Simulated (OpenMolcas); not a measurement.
# Ir³⁺ among point charges: CASSCF and CASPT2 levels and susceptibility

Aim: the splitting of the states of Ir³⁺ in the field of 6 point charges, its lowest levels with spin-orbit coupling and its magnetic susceptibility.

Method: state-averaged CASSCF and CASPT2, spin-orbit coupling by RASSI with atomic mean-field integrals. Code: OpenMolcas 26.06.

**1. The atom as given**

```
Species                           : Ir³⁺ (iridium, Z = 77, 74 electrons)
Basis                             : ANO-RCC-VDZP [7s6p4d2f], 59 functions
Scalar Hamiltonian                : DKH2, point nucleus
Inactive shells                   : 1s 2s 2p 3s 3p 3d 4s 4p 4d 4f 5s 5p
Active space                      : 6 electrons in 5 orbitals (5d)
Some configurations of this space : 5d6
Orbitals                          : optimised for each spin and parity, averaged over all roots
```

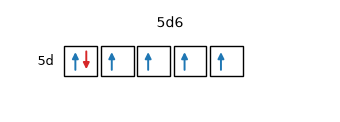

Occupation of the outer shells (arrows by Hund's rule).

The ion sits among 6 point charges of -1.7 e arranged as a tetragonal octahedron (D4h), 2.05 Å from the ion, with the axial distance 1.660 Å.

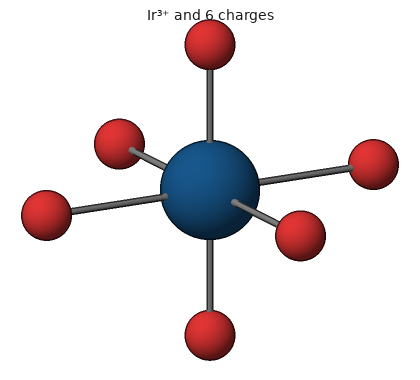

The ion and the point charges (red).

The work runs as a chain of OpenMolcas steps in one folder; each step below is one input file. Labels, J, g values, rates, χT and fits are worked out afterwards by a script from the matrices that RASSI stores. The input lists half of the charges; inversion (Group=XYZ) makes the rest.

**2. Basis and integrals**

File a.inp:

```
&GATEWAY
Coord
1

Ir 0.0 0.0 0.0
Basis=ANO-RCC-VDZP
Group=XYZ
NoMove
AngMom=0.0 0.0 0.0
AMFI
XField
3 Angstrom 0
2.050000 0.000000 0.000000 -1.700000
0.000000 2.050000 0.000000 -1.700000
0.000000 0.000000 1.660500 -1.700000
&SEWARD
```

On the command line:

```
> OMP_NUM_THREADS=1 MOLCAS_MEM=1689 MOLCAS_PROJECT=a pymolcas a.inp > a.log
```

The program printed:

```text
Basis set label: IR.ANO-RCC...7S6P4D2F.

      Electronic valence basis set:
      ------------------
      Associated Effective Charge  77.000000 au
      Associated Actual Charge     77.000000 au
      Nuclear Model: Point charge

      Shell  nPrim  nBasis  Cartesian Spherical Contaminant
         s      24       7        X
         p      21       6        X
         d      15       4                 X
         f      11       2                 X
                  Relativistic Douglas-Kroll-Hess integrals:
                    - DKH order of Hamiltonian: 2
                    - DKH order of Properties : 0
                  Atomic mean-field integrals
```

**3. Reference wave functions, quintets of even parity, 5 roots**

File a.inp:

```
&RASSCF
FileOrb=start.orb
Symmetry=1
Spin=5
nActEl=6 0 0
Inactive=15 19
Ras2=5 0
CIRoot=5 5 1
SDav=5
CIMx=300
Iter=120 100
PrWF=0.3
OrbListing=Nothing
MaxOrb=0
>>> COPY $Project.JobIph JOB001
```

On the command line:

```
> OMP_NUM_THREADS=1 MOLCAS_MEM=1689 MOLCAS_PROJECT=a pymolcas a.inp > a.log
```

start.orb holds the contracted functions of the basis, ordered by shell, or the orbitals of the step before.

The program printed, shortened:

```text
[...]
      Number of active orbitals                  5
[...]
      Spin quantum number                      2.0
[...]
      Active orbitals                            5   0
[...]
      Number of CSFs                             5
      Number of root(s) required                 5
[...]
      Convergence after 14 iterations
[...]
      Natural orbitals and occupation numbers for root  1
      sym 1:   2.000000   1.000000   1.000000   1.000000   1.000000
      Natural orbitals and occupation numbers for root  2
      sym 1:   1.000000   1.000000   1.000000   2.000000   1.000000
      Natural orbitals and occupation numbers for root  3
      sym 1:   1.000000   2.000000   1.000000   1.000000   1.000000
::    RASSCF root number  1 Total energy: -17817.38114184
::    RASSCF root number  2 Total energy: -17817.35472319
::    RASSCF root number  3 Total energy: -17817.35472319
::    RASSCF root number  4 Total energy: -17817.33098594
::    RASSCF root number  5 Total energy: -17817.27512124
```

**4. Reference wave functions, triplets of even parity, 45 roots**

File a.inp:

```
&RASSCF
FileOrb=start.orb
Symmetry=1
Spin=3
nActEl=6 0 0
Inactive=15 19
Ras2=5 0
CIRoot=45 45 1
SDav=45
CIMx=300
Iter=120 100
PrWF=0.3
OrbListing=Nothing
MaxOrb=0
>>> COPY $Project.JobIph JOB002
```

The program printed, shortened:

```text
[...]
      Number of active orbitals                  5
[...]
      Spin quantum number                      1.0
[...]
      Active orbitals                            5   0
[...]
      Number of CSFs                            45
      Number of root(s) required                45
[...]
      Convergence after 15 iterations
[...]
      Natural orbitals and occupation numbers for root  1
      sym 1:   1.941294   1.923829   0.083951   1.065356   0.985570
      Natural orbitals and occupation numbers for root  2
      sym 1:   1.941294   1.065356   0.083951   1.923829   0.985570
      Natural orbitals and occupation numbers for root  3
      sym 1:   1.803398   1.803398   0.047469   1.182613   1.163122
::    RASSCF root number  1 Total energy: -17817.36012929
::    RASSCF root number  2 Total energy: -17817.36012929
::    RASSCF root number  3 Total energy: -17817.34261416
[...]
::    RASSCF root number 27 Total energy: -17817.20994297
::    RASSCF root number 28 Total energy: -17817.20994297
::    RASSCF root number 29 Total energy: -17817.20990697
::    RASSCF root number 30 Total energy: -17817.19128709
```

**5. CASSCF: singlets of even parity, 50 roots**

File a.inp:

```
&RASSCF
FileOrb=start.orb
Symmetry=1
Spin=1
nActEl=6 0 0
Inactive=15 19
Ras2=5 0
CIRoot=50 50 1
SDav=50
CIMx=300
Iter=120 100
PrWF=0.3
OrbListing=Nothing
MaxOrb=0
>>> COPY $Project.JobIph JOB003
```

The program printed, shortened:

```text
[...]
      Number of active orbitals                  5
[...]
      Spin quantum number                      0.0
[...]
      Active orbitals                            5   0
[...]
      Number of CSFs                            50
      Number of root(s) required                50
[...]
      Convergence after 15 iterations
[...]
      Natural orbitals and occupation numbers for root  1
      sym 1:   1.974175   1.929745   0.035753   0.130581   1.929745
      Natural orbitals and occupation numbers for root  2
      sym 1:   1.927284   1.929291   0.073464   1.019122   1.050839
      Natural orbitals and occupation numbers for root  3
      sym 1:   1.927284   1.929291   0.073464   1.019122   1.050839
::    RASSCF root number  1 Total energy: -17817.34211248
::    RASSCF root number  2 Total energy: -17817.31032563
::    RASSCF root number  3 Total energy: -17817.31032563
[...]
::    RASSCF root number 27 Total energy: -17817.16178733
::    RASSCF root number 28 Total energy: -17817.16106950
::    RASSCF root number 29 Total energy: -17817.15316135
::    RASSCF root number 30 Total energy: -17817.15316134
```

**6. RASSI: spin-orbit coupling between the states**

File a.inp:

```
&RASSI
NrOfJobIphs=3 5 45 50
1 2 3 4 5
1 2 3 4 5 6 7 8 9 10 11 12 13 14 15 16 17 18 19 20 21 22 23 24 25 26 27
28 29 30 31 32 33 34 35 36 37 38 39 40 41 42 43 44 45
1 2 3 4 5 6 7 8 9 10 11 12 13 14 15 16 17 18 19 20 21 22 23 24 25 26 27
28 29 30 31 32 33 34 35 36 37 38 39 40 41 42 43 44 45 46 47 48 49 50
IphNames
JOB001
JOB002
JOB003
EJob
SpinOrbit
DIPRint=1.0
SOCoupling=1000.0
Subsets=2
Property=9
'ANGMOM' 1 'ANGMOM' 2 'ANGMOM' 3 'MLTPL  1' 1 'MLTPL  1' 2 'MLTPL  1' 3
'AMFI' 1 'AMFI' 2 'AMFI' 3
SOProperty=3
'ANGMOM' 1 'ANGMOM' 2 'ANGMOM' 3
```

On the command line:

```
> OMP_NUM_THREADS=1 MOLCAS_MEM=1689 MOLCAS_PROJECT=a pymolcas a.inp > a.log
```

The program printed:

```text
SPIN-FREE ENERGIES:
  (Shifted by EMIN (a.u.) =     -17817.3811418382)

 SF State       Relative EMIN(au)   Rel lowest level(eV)    D:o, cm**(-1)      L_eff

     1             0.0000000000        0.0000000000              0.0000         2.0
     6             0.0210125452        0.5717804830           4611.7206         3.7
     7             0.0210125452        0.5717804830           4611.7206         3.7
     2             0.0264186491        0.7188880652           5798.2233         2.0
     3             0.0264186491        0.7188880652           5798.2233         2.0
     8             0.0385276801        1.0483915853           8455.8484         3.8
    51             0.0390293540        1.0620428263           8565.9531         4.6
     4             0.0501559012        1.3648115992          11007.9479         2.0
     9             0.0679193440        1.8481795041          14906.5730         3.7
    10             0.0679193440        1.8481795041          14906.5730         3.7
    52             0.0708162109        1.9270072665          15542.3618         4.4
    53             0.0708162115        1.9270072835          15542.3619         4.4
    11             0.0769106848        2.0928463501          16879.9442         4.4
    54             0.0799840226        2.1764761337          17554.4639         5.2
    13             0.0849955656        2.3128471634          18654.3704         3.9
    12             0.0849955656        2.3128471634          18654.3704         3.9
    14             0.0861198929        2.3434416697          18901.1318         3.5
    15             0.0916722519        2.4945290534          20119.7337         3.0
    16             0.0943411493        2.5671534515          20705.4890         4.0
     5             0.1060205953        2.8849673674          23268.8311         1.9
    18             0.1092950477        2.9740697586          23987.4903         3.8
    17             0.1092950477        2.9740697586          23987.4903         3.8
    55             0.1116888887        3.0392094898          24512.8777         4.6
    19             0.1119074219        3.0451560825          24560.8402         3.8
    56             0.1171320116        3.1873244090          25707.5051         5.4
    20             0.1171394115        3.1875257716          25709.1292         3.6
    57             0.1183576428        3.2206755341          25976.5000         4.7
    58             0.1183576433        3.2206755478          25976.5001         4.7
    59             0.1204275005        3.2769992300          26430.7813         4.8
    60             0.1204275005        3.2769992300          26430.7813         4.8
    61             0.1204969336        3.2788886014          26446.0201         3.8
    21             0.1220700626        3.3216956217          26791.2820         4.4
    22             0.1220700626        3.3216956217          26791.2820         4.4
    23             0.1246886785        3.3929517913          27366.0017         4.5
    62             0.1275469647        3.4707297212          27993.3231         3.0
    24             0.1314810319        3.5777811427          28856.7510         3.0
    25             0.1354075588        3.6846273826          29718.5240         3.8
    63             0.1454246860        3.9572072993          31917.0293         4.2
    26             0.1478127482        4.0221897838          32441.1484         3.5
    27             0.1486801791        4.0457937807          32631.5275         3.1
Eigenvalues of complex Hamiltonian:
   -----------------------------------
  (Shifted by EMIN (a.u.) =     -17817.3811418382)

 SO State       Relative EMIN(au)   Rel lowest level(eV)    D:o, cm**(-1)     J-value

     1            -0.0386868692        0.0000000000              0.0000         2.0
     2            -0.0356524848        0.0825698055            665.9704         1.9
     3            -0.0229955517        0.4269824989           3443.8461         2.8
     4            -0.0229955517        0.4269824997           3443.8461         2.8
     5            -0.0165385394        0.6026867567           4860.9965         3.0
     6            -0.0155732885        0.6289525715           5072.8446         3.6
     7            -0.0053499756        0.9071430872           7316.6024         3.1
     8            -0.0053499756        0.9071430862           7316.6024         3.1
     9            -0.0021128269        0.9952303902           8027.0744         3.2
    10             0.0037313551        1.1542586833           9309.7241         2.5
    11             0.0056631476        1.2068254359           9733.7036         3.1
    12             0.0056631476        1.2068254369           9733.7036         3.1
    13             0.0098603411        1.3210368892          10654.8811         2.2
    14             0.0098603411        1.3210368887          10654.8811         2.2
    15             0.0106915929        1.3436564022          10837.3197         2.5
    16             0.0113468953        1.3614880905          10981.1420         2.5
    17             0.0199127045        1.5945756334          12861.1198         3.4
    18             0.0209395807        1.6225183567          13086.4931         2.6
    19             0.0221888370        1.6565123528          13360.6732         2.8
    20             0.0262820794        1.7678951531          14259.0360         3.3
    21             0.0266525953        1.7779774040          14340.3549         2.6
    22             0.0266525952        1.7779774026          14340.3549         2.6
    23             0.0316880116        1.9149980611          15445.5010         2.4
    24             0.0316880115        1.9149980605          15445.5010         2.4
    25             0.0317053492        1.9154698431          15449.3062         3.1
    26             0.0336316390        1.9678868589          15872.0779         2.0
    27             0.0383417873        2.0960565222          16905.8360         2.2
    28             0.0431078781        2.2257484613          17951.8720         3.9
    29             0.0431078784        2.2257484688          17951.8721         3.9
    30             0.0509451840        2.4390124189          19671.9618         3.4
    31             0.0509451842        2.4390124242          19671.9619         3.4
    32             0.0540316650        2.5229998453          20349.3661         3.1
    33             0.0607636943        2.7061876941          21826.8757         3.6
    34             0.0636336934        2.7842843480          22456.7677         3.8
    35             0.0636336934        2.7842843499          22456.7678         3.8
    36             0.0659528823        2.8473926932          22965.7709         3.2
    37             0.0659847525        2.8482599251          22972.7656         3.1
    38             0.0691744413        2.9350557791          23672.8213         2.4
    39             0.0691744413        2.9350557807          23672.8214         2.4
    40             0.0709041587        2.9821237882          24052.4504         2.3
    41             0.0719637775        3.0109574851          24285.0099         2.8
Weights of the five most important spin-orbit-free states for each spin-orbit state.

 SO State  Total energy (au)           Spin-free states, spin, and weights
 -------------------------------------------------------------------------------------------------------
    1        -0.038687       1 2.0  0.4231    6 1.0  0.2108    7 1.0  0.2108    4 2.0  0.0476   51 0.0  0.0321
    2        -0.035652       1 2.0  0.4638    7 1.0  0.1912    6 1.0  0.1912    4 2.0  0.0665   10 1.0  0.0184
    3        -0.022996       1 2.0  0.5967    6 1.0  0.1252    7 1.0  0.0618    2 2.0  0.0474    3 2.0  0.0397
    4        -0.022996       1 2.0  0.5967    7 1.0  0.1252    6 1.0  0.0618    3 2.0  0.0474    2 2.0  0.0397
    5        -0.016539       1 2.0  0.7557    3 2.0  0.0635    2 2.0  0.0635    6 1.0  0.0278    7 1.0  0.0278
    6        -0.015573       8 1.0  0.3387   51 0.0  0.1940    2 2.0  0.1319    3 2.0  0.1319   12 1.0  0.0335
    7        -0.005350       3 2.0  0.2199    2 2.0  0.1916    8 1.0  0.1680    4 2.0  0.0861   53 0.0  0.0499
    8        -0.005350       2 2.0  0.2199    3 2.0  0.1916    8 1.0  0.1680    4 2.0  0.0861   52 0.0  0.0499
    9        -0.002113       3 2.0  0.3400    2 2.0  0.3400    4 2.0  0.0682   13 1.0  0.0367   12 1.0  0.0367
   10         0.003731       3 2.0  0.2833    2 2.0  0.2833    6 1.0  0.1048    7 1.0  0.1048    1 2.0  0.0373
   11         0.005663       3 2.0  0.3353    2 2.0  0.2909    6 1.0  0.1335    7 1.0  0.0590   13 1.0  0.0335
   12         0.005663       2 2.0  0.3353    3 2.0  0.2909    7 1.0  0.1335    6 1.0  0.0590   12 1.0  0.0335
```

These steps: 28 s of run time, 1 thread, shared host.

Spin-free states, with their symmetry labels:

| state | degeneracy | E (cm-1) | free-ion L (%) |
| --- | --- | --- | --- |
| 5B2 | 1 | 0 | D (100) |
| 3E | 2 | 4612 | F (32) |
| 5E | 2 | 5798 | D (100) |
| 3A2 | 1 | 8456 | H (57) |
| 1A1 | 1 | 8566 | G (53) |
| 5B1 | 1 | 11008 | D (100) |
| 3E | 2 | 14907 | H (38) |
| 1E | 2 | 15542 | I (38) |
| 3B2 | 1 | 16880 | H (69) |
| 1A2 | 1 | 17554 | I (61) |
| 3E | 2 | 18654 | H (45) |
| 3A2 | 1 | 18901 | F (61) |
| 3A2 | 1 | 20120 | P (44) |
| 3A1 | 1 | 20705 | G (53) |
| 5A1 | 1 | 23269 | D (100) |
| 3E | 2 | 23987 | H (45) |
| 1A1 | 1 | 24513 | G (50) |
| 3B2 | 1 | 24561 | G (84) |
| 1B2 | 1 | 25708 | I (77) |
| 3B1 | 1 | 25709 | G (38) |
| 1E | 2 | 25977 | I (55) |
| 1E | 2 | 26431 | I (54) |
| 1B1 | 1 | 26446 | F (35) |
| 3E | 2 | 26791 | H (57) |

With spin-orbit coupling:

```json
{"E (cm-1)": "0.0", "Degeneracy": "1", "Label": "A1", "2S+1": "3", "g": ""}
{"E (cm-1)": "666.0", "Degeneracy": "1", "Label": "A2", "2S+1": "5", "g": ""}
{"E (cm-1)": "3444", "Degeneracy": "2", "Label": "E", "2S+1": "5", "g": "0.00 0.00 3.94"}
{"E (cm-1)": "4861", "Degeneracy": "1", "Label": "B2", "2S+1": "5", "g": ""}
{"E (cm-1)": "5073", "Degeneracy": "1", "Label": "A1", "2S+1": "3", "g": ""}
{"E (cm-1)": "7317", "Degeneracy": "2", "Label": "E", "2S+1": "5", "g": "0.00 0.00 1.07"}
{"E (cm-1)": "8027", "Degeneracy": "1", "Label": "B1", "2S+1": "5", "g": ""}
{"E (cm-1)": "9310", "Degeneracy": "1", "Label": "B2", "2S+1": "5", "g": ""}
{"E (cm-1)": "9734", "Degeneracy": "2", "Label": "E", "2S+1": "5", "g": "0.00 0.00 0.86"}
{"E (cm-1)": "10655", "Degeneracy": "2", "Label": "E", "2S+1": "5", "g": "0.00 0.00 4.18"}
{"E (cm-1)": "10837", "Degeneracy": "1", "Label": "A1", "2S+1": "5", "g": ""}
{"E (cm-1)": "10981", "Degeneracy": "1", "Label": "A2", "2S+1": "5", "g": ""}
{"E (cm-1)": "12861", "Degeneracy": "1", "Label": "B1", "2S+1": "3", "g": ""}
{"E (cm-1)": "13086", "Degeneracy": "1", "Label": "A2", "2S+1": "5", "g": ""}
{"E (cm-1)": "13361", "Degeneracy": "1", "Label": "A1", "2S+1": "5", "g": ""}
{"E (cm-1)": "14259", "Degeneracy": "1", "Label": "A1", "2S+1": "5", "g": ""}
{"E (cm-1)": "14340", "Degeneracy": "2", "Label": "E", "2S+1": "5", "g": "0.00 0.00 1.10"}
{"E (cm-1)": "15446", "Degeneracy": "2", "Label": "E", "2S+1": "3", "g": "0.00 0.00 2.31"}
{"E (cm-1)": "15449", "Degeneracy": "1", "Label": "B2", "2S+1": "3", "g": ""}
{"E (cm-1)": "15872", "Degeneracy": "1", "Label": "A2", "2S+1": "5", "g": ""}
{"E (cm-1)": "16906", "Degeneracy": "1", "Label": "B1", "2S+1": "5", "g": ""}
{"E (cm-1)": "17952", "Degeneracy": "2", "Label": "E", "2S+1": "3", "g": "0.00 0.00 2.44"}
{"E (cm-1)": "19672", "Degeneracy": "2", "Label": "E", "2S+1": "5", "g": "0.00 0.00 0.85"}
{"E (cm-1)": "20349", "Degeneracy": "1", "Label": "A1", "2S+1": "3", "g": ""}
```

The table of states holds 24 of 76 computed; the rest, higher up, is left out. Principal g values are given for doublets only; a zero marks a field direction without first-order Zeeman splitting.

Powder χT (cm³ K/mol): 0.01 at 2 K, 0.03 at 5 K, 0.06 at 10 K, 0.13 at 20 K, 0.31 at 50 K, 0.63 at 100 K, 0.94 at 150 K, 1.24 at 200 K, 1.51 at 250 K, 1.75 at 300 K.

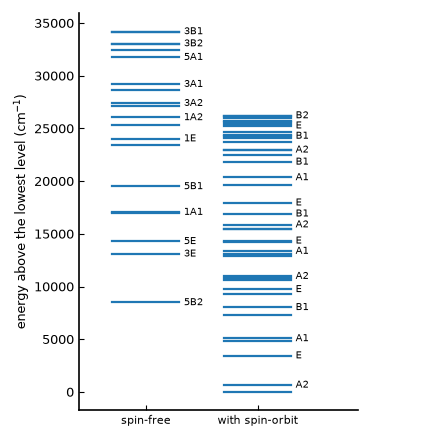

The states in the field without (left) and with (right) spin-orbit coupling.

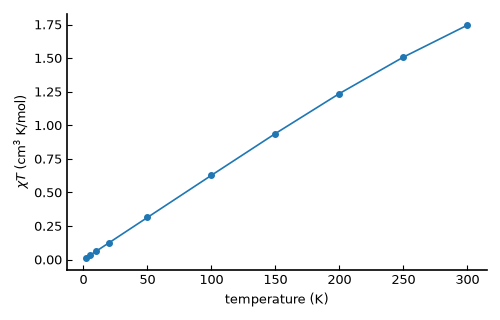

χT against temperature.

Orbitals of the lowest block (energies include the constant potential of the surroundings):

| shell | space | energy (hartree) | mean occupation | ⟨r²⟩ (bohr²) |
| --- | --- | --- | --- | --- |
| 1s | inactive | -2804.6126 | 2.000 | 0.000388 |
| 2s | inactive | -495.0646 | 2.000 | 0.00633 |
| 2p | inactive | -431.9322 | 6.000 | 0.00529 |
| 3s | inactive | -116.9769 | 2.000 | 0.0413 |
| 3p | inactive | -98.0716 | 6.000 | 0.0421 |
| 3d | inactive | -76.2518 | 10.000 | 0.0352 |
| 4s | inactive | -24.9565 | 2.000 | 0.203 |
| 4p | inactive | -18.6103 | 6.000 | 0.229 |
| 4d | inactive | -10.4631 | 10.000 | 0.264 |
| 4f | inactive | -1.4019 | 14.000 | 0.342 |
| 5s | inactive | -2.5930 | 2.000 | 1.10 |
| 5p | inactive | -0.8228 | 6.000 | 1.44 |
| 5d | RAS2 |  | 6.000 | 2.98 |

(Continued in part 2 of 2.)

Run times: of two timed runs behind this, the shorter took 8.6 s of wall time and the longer 28 s, on one thread (processor not recorded).
